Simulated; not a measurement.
# Relaxation around a Cu interstitial in MgO

A Cu interstitial in MgO, a crystal with space group Fm3̄m: charge state +1, in a supercell of 55 atoms. The atoms were relaxed with r²SCAN.

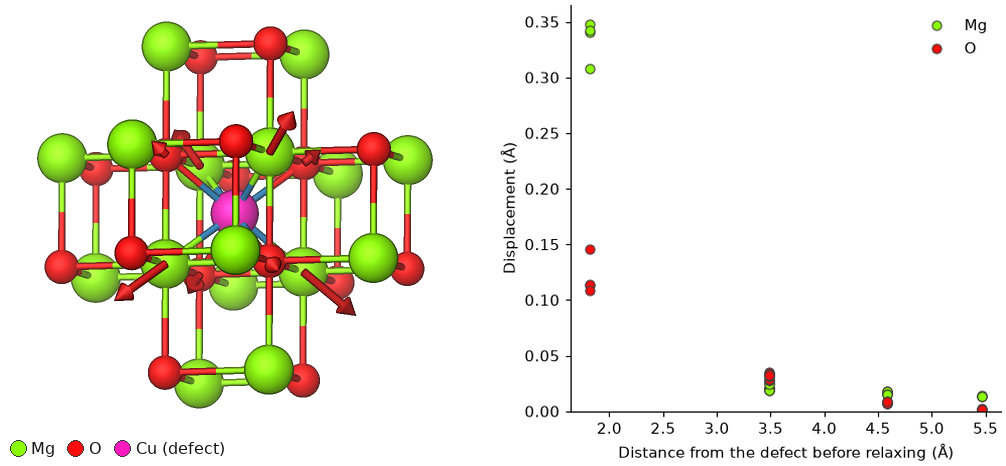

Left: the surroundings of the defect before relaxing, with arrows 4 times as long as the displacements. Right: how far each other atom moves.

The nearest neighbours of the Cu atom are four O and four Mg. Their distance from it grows from 1.82 to 2.05 Å on average. They don't all do so alike: afterwards they lie between 1.92 and 2.17 Å away. The largest displacement of another atom is 0.35 Å; beyond 4.5 Å, half the shortest distance between a defect and its periodic image, no atom moves by more than 0.02 Å.

The run (relaxation of atoms, r2SCAN, Mg27CuO27, 55 atoms, charge +1, k-mesh 1×1×1, cutoff 500 eV) took 1.9 min on 4 threads of Intel Xeon 6975P-C (Granite Rapids), shared host.
